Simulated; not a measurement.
# Al6N: the cost of one run

Method: DFT PBE, scalar-relativistic, plane waves, PAW.

14 further runs of the same task are left out: 14 set aside as unsound or not needed.

## 1. The starting structure

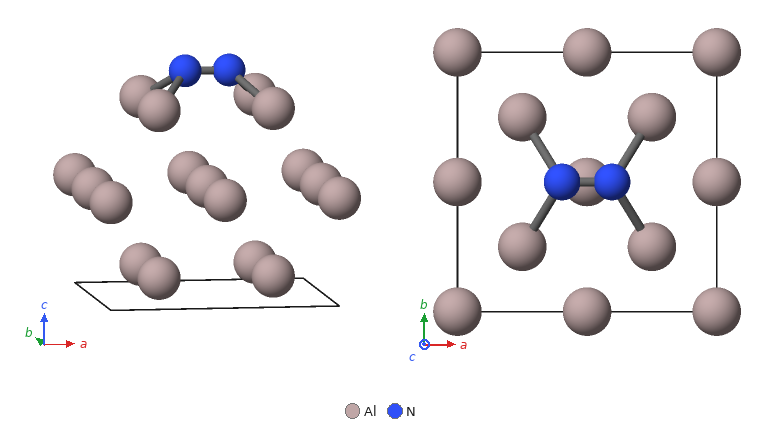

Start, viewed from the side (left, normal up) and from above (right); aluminium light grey, nitrogen blue; 1×1 surface cells, with atoms on the cell's edges repeated; the outline under the slab is one cell, and the vacuum is left out.

Coordinates:

```
CELL_PARAMETERS angstrom
5.71430 0.00000 0.00000
0.00000 5.71430 0.00000
0.00000 0.00000 22.17502
ATOMIC_POSITIONS crystal
Al 0.25000 0.25000 0.18038
Al 0.25000 0.75000 0.18038
Al 0.75000 0.25000 0.18038
Al 0.75000 0.75000 0.18038
Al 0.00000 0.00000 0.27441
Al 0.00000 0.50000 0.27441
Al 0.50000 0.00000 0.27441
Al 0.50000 0.50000 0.27441
Al 0.25000 0.25000 0.36866
Al 0.25000 0.75000 0.36866
Al 0.75000 0.25000 0.36866
Al 0.75000 0.75000 0.36866
N 0.40375 0.50000 0.40474
N 0.59625 0.50000 0.40474
```

This is the geometry of the first run shown, built on a cell relaxed beforehand with the same method.

## 2. The scan

Atoms count from 1 in the order of the input.

N2 lies flat over one site of a rigid substrate while its bond length and height are varied.

- distance N13-N14: 8 values from 1.000 to 3.000 Å
- height of the N2 axis above the plane of Al9: 8 values from 0.80 to 3.60 Å

Nothing else is relaxed. Points are written as (first, second).

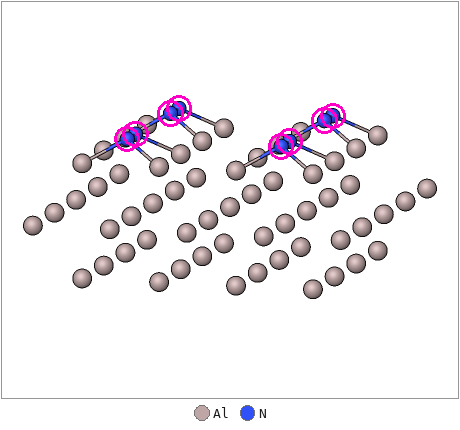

The geometry at (1.100 Å, 0.80 Å). Rings mark the moved atoms.

## 3. Point (1.100 Å, 0.80 Å)

A dipole layer in the vacuum cancels the field that periodic copies would set up if the slab's two faces differ.

input.yaml reads:

```yaml
crystal:
  lattice:
    - [5.7143028096, 0.0, 0.0]
    - [0.0, 5.7143028096, 0.0]
    - [0.0, 0.0, 22.1750227687]
  atoms:
    - { symbol: Al, position: [0.25, 0.25, 0.1803831293] }
    - { symbol: Al, position: [0.25, 0.75, 0.1803831293] }
    - { symbol: Al, position: [0.75, 0.25, 0.1803831293] }
    - { symbol: Al, position: [0.75, 0.75, 0.1803831293] }
    - { symbol: Al, position: [0.0, 0.0, 0.274409492] }
    - { symbol: Al, position: [0.0, 0.5, 0.274409492] }
    - { symbol: Al, position: [0.5, 0.0, 0.274409492] }
    - { symbol: Al, position: [0.5, 0.5, 0.274409492] }
    - { symbol: Al, position: [0.25, 0.25, 0.3686590473] }
    - { symbol: Al, position: [0.25, 0.75, 0.3686590473] }
    - { symbol: Al, position: [0.75, 0.25, 0.3686590473] }
    - { symbol: Al, position: [0.75, 0.75, 0.3686590473] }
    - { symbol: "N", position: [0.4037502879, 0.5, 0.4047356732] }
    - { symbol: "N", position: [0.5962497121, 0.5, 0.4047356732] }
basis:
  ecutwfc: 420
kpoints:
  mp_grid: { grid: [5, 5, 1] }
hamiltonian:
  xc: pbe
scf:
  occupations: { method: gaussian, width: 0.1 }
output:
  forces: true
  eigenvalues: true
efield:
  axis: 3
  dipole_correction: true
  ramp_width: 0.04
```

Launch:

```
$ dft run input.yaml --threads 4 --pin off --max-ram 12288MiB --backend cpu --events-out ev --progress --plain --runs-dir out
```

Q: Estimate wall time and peak memory on 4 threads of Intel Xeon Platinum 8175M at 2.50GHz (Skylake/Cascade Lake), shared host.

About 4.7 s, with a peak of 1 GiB.
